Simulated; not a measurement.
# CHClGe (singlet): from Hartree-Fock to the top rungs at distance Ge2–Cl3 = 7.268 Å, cc-pVDZ, part 2 of 2

Gaussian basis; cc-pVDZ, core rule «outside noble gas», up to 20 orbitals frozen.

### 7 CASSCF and MRCISD+Q, 2 electrons in 2 orbitals

File in.yaml:

```yaml
crystal:
  periodic: [false, false, false]
  atoms:
    - {symbol: C, position_ang: [0.000000, -0.433815, 3.290838]}
    - {symbol: Ge, position_ang: [0.000000, 0.617084, 1.909171]}
    - {symbol: Cl, position_ang: [0.000000, -1.109888, -5.150672]}
    - {symbol: H, position_ang: [0.000000, -0.263655, 4.364654]}
basis:
  gaussian: {orbitals: cc-pVDZ}
correlation: {method: fic_mrcisd_q, electrons: outside_noble_gas, active_space: {window: {electrons: 2, orbitals: 2}}}
```

Started as:

```sh
$ dft run in.yaml --threads 1 --pin off --events-out ev --progress --plain --max-ram 2393MiB
```

Log, cut to the lines that bear on the results:

```text
Functional definition: HF
  name "HF"
  cite "Fock, Z. Phys. 61, 126 (1930) doi:10.1007/BF01340294"
  parent pbe
[...]
700 factors; integrals over basis functions are off by at most 7.0e-4 eV
[...]
mean field -70013.92016881 eV, -2572.9641090642 hartree, gradient 9.7e-7 eV, S^2 0.000000; 17 other end points of the search recorded, 0 dependent functions left out; unrestricted orbitals would lower it
reference -70013.91701502 eV, -2572.9639931647 hartree; 28, 28 occupied and 36, 36 virtual orbitals, 700 factors
state -70018.20411180 eV, -2573.1215410653 hartree
contracted CI cycle   1: correlation 0.00000000 eV, 0.0000000000 hartree, residual 2.37e1 eV
contracted CI cycle   2: correlation -8.02622669 eV, -0.2949583906 hartree, residual 3.34e0 eV
contracted CI cycle   3: correlation -8.23632321 eV, -0.3026792952 hartree, residual 8.95e-1 eV
[...]
contracted CI cycle   3: correlation -8.24380341 eV, -0.3029541876 hartree, residual 7.71e-1 eV
contracted CI cycle   4: correlation -8.25568786 eV, -0.3033909331 hartree, residual 1.80e-1 eV
contracted CI cycle   5: correlation -8.25648435 eV, -0.3034202034 hartree, residual 6.08e-2 eV
contracted CI cycle   6: correlation -8.25657025 eV, -0.3034233601 hartree, residual 1.77e-2 eV
contracted CI cycle   7: correlation -8.25657710 eV, -0.3034236118 hartree, residual 4.69e-3 eV
contracted CI cycle   8: correlation -8.25657759 eV, -0.3034236300 hartree, residual 1.35e-3 eV
contracted CI cycle   9: correlation -8.25657763 eV, -0.3034236315 hartree, residual 3.91e-4 eV
state -70018.15341492 eV, -2573.1196779893 hartree; corrected -70027.60705194 eV, -2573.4670927418 hartree
state -70018.20411180 eV, -2573.1215410653 hartree; corrected -70027.68707926 eV, -2573.4700336916 hartree
the orbitals are reached from a further start. From the first start the search ends at -70018.15341492 eV, -2573.1196779893 hartree
Total energy: -70027.68707926 eV, -2573.4700336916 hartree
```

Wall time 22 s (1 thread of Intel Xeon Platinum 8488C, shared host).

From the report: 4 determinants; active occupations 1.00, 1.00.

### 8 CASSCF and NEVPT2, 2 electrons in 2 orbitals

in.yaml, as its differences from that of step 7:

```diff
@@ -9,2 +9,2 @@
   gaussian: {orbitals: cc-pVDZ}
-correlation: {method: fic_mrcisd_q, electrons: outside_noble_gas, active_space: {window: {electrons: 2, orbitals: 2}}}
+correlation: {method: sc_nevpt2, electrons: outside_noble_gas, active_space: {window: {electrons: 2, orbitals: 2}}}
```

The command is unchanged.

Log, cut to the lines that bear on the results:

```text
Functional definition: HF
  name "HF"
  cite "Fock, Z. Phys. 61, 126 (1930) doi:10.1007/BF01340294"
  parent pbe
[...]
700 factors; integrals over basis functions are off by at most 7.0e-4 eV
[...]
mean field -70013.92016881 eV, -2572.9641090642 hartree, gradient 9.7e-7 eV, S^2 0.000000; 17 other end points of the search recorded, 0 dependent functions left out; unrestricted orbitals would lower it
reference -70013.91701502 eV, -2572.9639931647 hartree; 28, 28 occupied and 36, 36 virtual orbitals, 700 factors
state -70018.20411180 eV, -2573.1215410653 hartree
state -70018.20411180 eV, -2573.1215410653 hartree; corrected -70026.40605524 eV, -2573.4229569271 hartree
state -70018.15341492 eV, -2573.1196779893 hartree
state -70018.15341492 eV, -2573.1196779893 hartree; corrected -70026.35980969 eV, -2573.4212574345 hartree
state -70018.20411180 eV, -2573.1215410653 hartree; corrected -70026.40605524 eV, -2573.4229569271 hartree
the orbitals are reached from a further start. From the first start the search ends at -70018.15341492 eV, -2573.1196779893 hartree
Total energy: -70026.40605524 eV, -2573.4229569271 hartree
```

It took 21 s on 1 thread of Intel Xeon Platinum 8488C, shared host.

From the report: 4 determinants; active occupations 1.00, 1.00.

### 9 CASSCF and MRCISD+Q, 8 electrons in 8 orbitals

in.yaml, as its differences from that of step 8:

```diff
@@ -9,2 +9,2 @@
   gaussian: {orbitals: cc-pVDZ}
-correlation: {method: sc_nevpt2, electrons: outside_noble_gas, active_space: {window: {electrons: 2, orbitals: 2}}}
+correlation: {method: fic_mrcisd_q, electrons: outside_noble_gas, active_space: {window: {electrons: 8, orbitals: 8}}}
```

The command is unchanged.

Log, cut to the lines that bear on the results:

```text
Functional definition: HF
  name "HF"
  cite "Fock, Z. Phys. 61, 126 (1930) doi:10.1007/BF01340294"
  parent pbe
[...]
700 factors; integrals over basis functions are off by at most 7.0e-4 eV
[...]
mean field -70013.92016881 eV, -2572.9641090642 hartree, gradient 9.7e-7 eV, S^2 0.000000; 17 other end points of the search recorded, 0 dependent functions left out; unrestricted orbitals would lower it
reference -70013.91701502 eV, -2572.9639931647 hartree; 28, 28 occupied and 36, 36 virtual orbitals, 700 factors
state -70020.43707977 eV, -2573.2036011247 hartree
contracted CI cycle   1: correlation 0.00000000 eV, 0.0000000000 hartree, residual 2.19e1 eV
contracted CI cycle   2: correlation -6.64480224 eV, -0.2441919785 hartree, residual 3.13e0 eV
contracted CI cycle   3: correlation -6.79468936 eV, -0.2497002283 hartree, residual 7.17e-1 eV
contracted CI cycle   4: correlation -6.80242370 eV, -0.2499844603 hartree, residual 1.67e-1 eV
contracted CI cycle   5: correlation -6.80285775 eV, -0.2500004112 hartree, residual 5.05e-2 eV
contracted CI cycle   6: correlation -6.80290021 eV, -0.2500019717 hartree, residual 1.49e-2 eV
contracted CI cycle   7: correlation -6.80290386 eV, -0.2500021058 hartree, residual 4.28e-3 eV
contracted CI cycle   8: correlation -6.80290418 eV, -0.2500021173 hartree, residual 1.26e-3 eV
state -70020.43707977 eV, -2573.2036011247 hartree; corrected -70027.96738922 eV, -2573.4803348927 hartree
the orbitals are reached from a further start. From the first start the search ends at -70020.43696802 eV, -2573.2035970181 hartree
Total energy: -70027.96738922 eV, -2573.4803348927 hartree
```

It took 41 s on 1 thread of Intel Xeon Platinum 8488C, shared host; peak memory 0.35 GiB.

From the report: 4,900 determinants; active occupations 1.98, 1.92, 1.90, 1.00, 0.99, 0.10, 0.08, 0.02.

### 10 CASSCF and NEVPT2, 8 electrons in 8 orbitals

in.yaml, as its differences from that of step 9:

```diff
@@ -9,2 +9,2 @@
   gaussian: {orbitals: cc-pVDZ}
-correlation: {method: fic_mrcisd_q, electrons: outside_noble_gas, active_space: {window: {electrons: 8, orbitals: 8}}}
+correlation: {method: sc_nevpt2, electrons: outside_noble_gas, active_space: {window: {electrons: 8, orbitals: 8}}}
```

Launched as before.

Log, cut to the lines that bear on the results:

```text
Functional definition: HF
  name "HF"
  cite "Fock, Z. Phys. 61, 126 (1930) doi:10.1007/BF01340294"
  parent pbe
[...]
700 factors; integrals over basis functions are off by at most 7.0e-4 eV
[...]
mean field -70013.92016881 eV, -2572.9641090642 hartree, gradient 9.7e-7 eV, S^2 0.000000; 17 other end points of the search recorded, 0 dependent functions left out; unrestricted orbitals would lower it
reference -70013.91701502 eV, -2572.9639931647 hartree; 28, 28 occupied and 36, 36 virtual orbitals, 700 factors
state -70020.43707977 eV, -2573.2036011247 hartree
state -70020.43707977 eV, -2573.2036011247 hartree; corrected -70026.74632993 eV, -2573.4354617916 hartree
the orbitals are reached from a further start. From the first start the search ends at -70020.43696802 eV, -2573.2035970181 hartree
Total energy: -70026.74632993 eV, -2573.4354617916 hartree
```

Run time: 40 s. Hardware: 1 thread of Intel Xeon Platinum 8488C, shared host.

From the report: 4,900 determinants; active occupations 1.98, 1.92, 1.90, 1.00, 0.99, 0.10, 0.08, 0.02.

### 11 Misses and costs

No level here is safe as a reference; RCCSDT(Q) serves as a yardstick only. Rows without a time come out of other runs: HF, MP2 and CCSD of CCSD(T), CCSDT of CCSDT(Q), CASSCF and MRCISD of the multireference runs.

Differences are taken before rounding.

```
           method  energy from the lowest RHF (meV)  from RCCSDT(Q) (meV)     time
              UHF                           -4839.7               +9859.8         
             RMP2                          -11959.8               +2739.8         
             UMP2                          -12029.8               +2669.7         
            RCCSD                          -12412.9               +2286.6         
            UCCSD                          -13716.3                +983.3         
         RCCSD(T)                          -18863.1               -4163.6     50 s
         UCCSD(T)                          -13988.1                +711.4  2.2 min
           RCCSDT                          -13985.3                +714.3         
        RCCSDT(Q)                          -14699.5                     0  2.4 min
      CASSCF pair                           -4283.9              +10415.6         
      NEVPT2 pair                          -12485.9               +2213.7     21 s
      MRCISD pair                          -12538.3               +2161.3         
    MRCISD+Q pair                          -13766.9                +932.6     22 s
  CASSCF frontier                           -6516.9               +8182.6         
  NEVPT2 frontier                          -12826.2               +1873.4     40 s
  MRCISD frontier                          -13319.8               +1379.7         
MRCISD+Q frontier                          -14047.2                +652.3     41 s
```

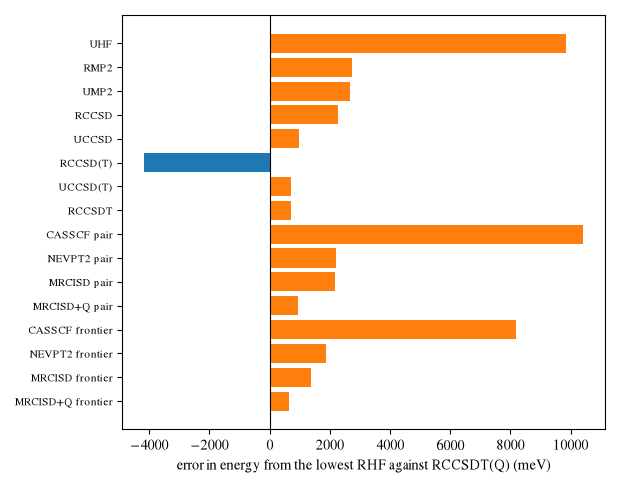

How far each level lands from RCCSDT(Q).

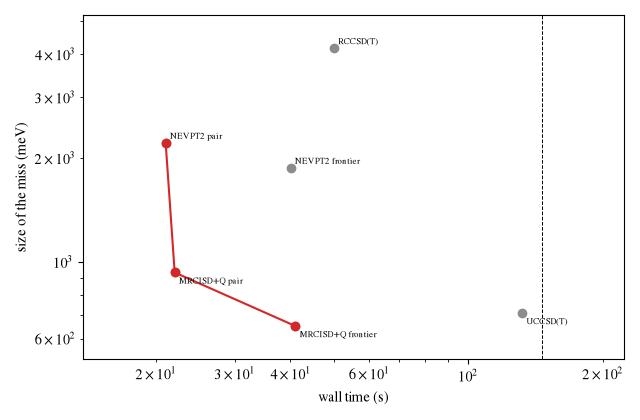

Miss against cost. Red marks the levels that no quicker level drawn beats (of those quicker than the yardstick), and the dashed line is the time of RCCSDT(Q). Times are from a shared host.

Not comparable, so not listed: CISD (they don't share determinant, frozen orbitals or solution with the rows shown, or repeat one).

Left out of the table: RHF (another determinant or state than the rows shown).

The program flags RCCSD(T), RCCSDT(Q) as in doubt (see the logs), so the zero of the table is itself unsure.

### 12 What came out

The summary covers parts 1 to 2.

```
                      quantity        value
RCCSDT(Q) below the RHF energy  -14.6995 eV
           RMP2 from RCCSDT(Q)  +2739.8 meV
           UMP2 from RCCSDT(Q)  +2669.7 meV
          RCCSD from RCCSDT(Q)  +2286.6 meV
       RCCSD(T) from RCCSDT(Q)  -4163.6 meV
       UCCSD(T) from RCCSDT(Q)   +711.4 meV
    NEVPT2 pair from RCCSDT(Q)  +2213.7 meV
  MRCISD+Q pair from RCCSDT(Q)   +932.6 meV
NEVPT2 frontier from RCCSDT(Q)  +1873.4 meV
                 T1 diagnostic        0.164
```

What this shows: RCCSD(T) lands -4163.6 meV from the yardstick (28.3 % of the correlation energy). CCSD(T) misses by -4163.6 meV on the restricted determinant and by +711.4 meV on the unrestricted one; the two need not hold the same state or core. Coupled cluster took another determinant than the lowest Hartree-Fock one. Warnings: restricted reference is unstable; spin contamination; coupled cluster took another determinant than the lowest; large T1 diagnostic.
